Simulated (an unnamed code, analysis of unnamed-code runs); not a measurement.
# Migration in BaZrO3 (I4/mcm): H transfer from O to O, charge +1, part 3 of 3

Aim: the barrier of one jump in BaZrO3 (I4/mcm) at charge +1: H transfer from O to O. The model is a cell of 80 host atoms with 1 H put in; H is the atom that moves.

unnamed code; plane-wave PAW DFT, PBEsol; nudged elastic band between two relaxed defect structures at fixed charge in a uniform background.

So far: The structure; Relaxation of the start point, charge +1; Relaxation of the end point, charge +1; Nudged elastic band, charge +1.

## (4) Nudged elastic band, charge +1 (continued)

Images along the path:

```
image  path (Å)  energy (eV)     H81: x, y, z (Å)
    0     0.000       0.0000  0.849, 3.261, 4.189
    1     0.343       0.0344  0.967, 3.049, 4.190
    2     0.685       0.1642  1.058, 2.783, 4.189
    3     1.155      -0.0465  1.028, 2.381, 4.192
    4     1.624      -0.0991  0.902, 2.060, 4.189
```

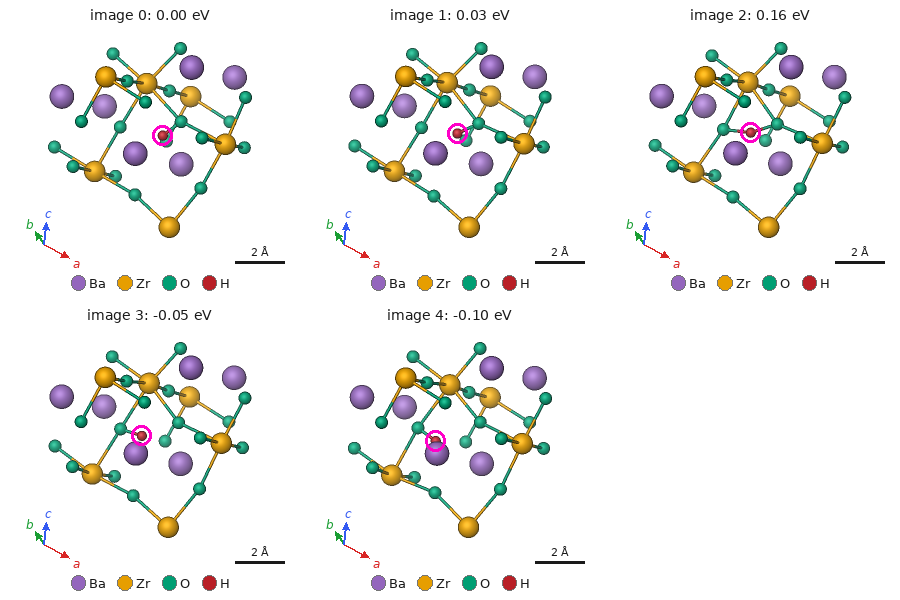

Images along the path; H81 is ringed.

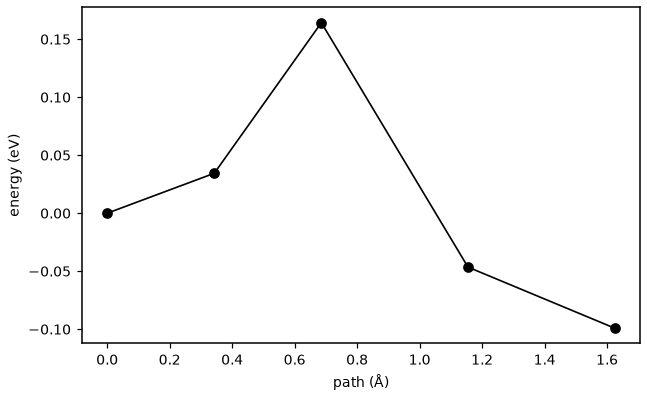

Energy along the path.

Read from the output:

```
free energy      : -186955.2165 eV
barrier forward  : 0.1642 eV
barrier backward : 0.2633 eV
end less start   : -0.09909 eV
hop length       : 1.202 Å
```

Track of the atom that was set to move:

```
image  x (Å)  y (Å)  z (Å)  nearest neighbour  distance (Å)
    0  0.849  3.261  4.189                  O         0.989
    1  0.967  3.049   4.19                  O         1.023
    2  1.058  2.783  4.189                  O         1.231
    3  1.028  2.381  4.192                  O          1.01
    4  0.902   2.06  4.189                  O         0.989
```

The band met its tolerance of 0.04 eV/Å after 11 iterations, with image 2 on top (the start counts as 0). H81, which moves farthest between the ends, has 1 O at 0.99 Å nearest at the start and 2 O at 1.23 Å at the top.

## (5) Summary of results

- barrier forward: 0.16 eV
- barrier backward: 0.26 eV
- end less start: -0.10 eV
- hop length: 1.20 Å
- band iterations, as the log counts them: 11

In words: The top of the band lies 0.16 eV above the start and 0.26 eV above the end. For hydrogen, zero-point energy and tunnelling change the rate much, so no rate follows from this barrier alone. The order of the top as a saddle was not checked for all atoms, so a bent path could be lower. No image-charge correction is applied; it largely cancels along a path if the charge stays localised alike. What this leaves open: one k-point off the zone centre stands for the whole zone; spin–orbit coupling, which can matter with heavy atoms, is left out.

What the underlying runs cost (unnamed code, PBEsol, Ba16Zr16HO48, 81 atoms, charge +1, k-mesh 1×1×1, cutoff 420 eV), all on 1 × NVIDIA GB200 (shared by up to 2 runs) with 32 threads of Arm Neoverse V2, shared host:

| run | runs | wall time |
| --- | --- | --- |
| relaxation of atoms | 2 | 6.5 to 8.4 s each |
| nudged elastic band | 1 | 15 s |

[Logs are printed without paths, hosts, clocks, repeated set-up lines and the standing remarks that a program may print on its own settings, such as how far it seeks lower states.]

[Hosts, paths, dates, database ids (printed as entryN), source tags and the programs' standing remarks are cut or masked in the printed files.]
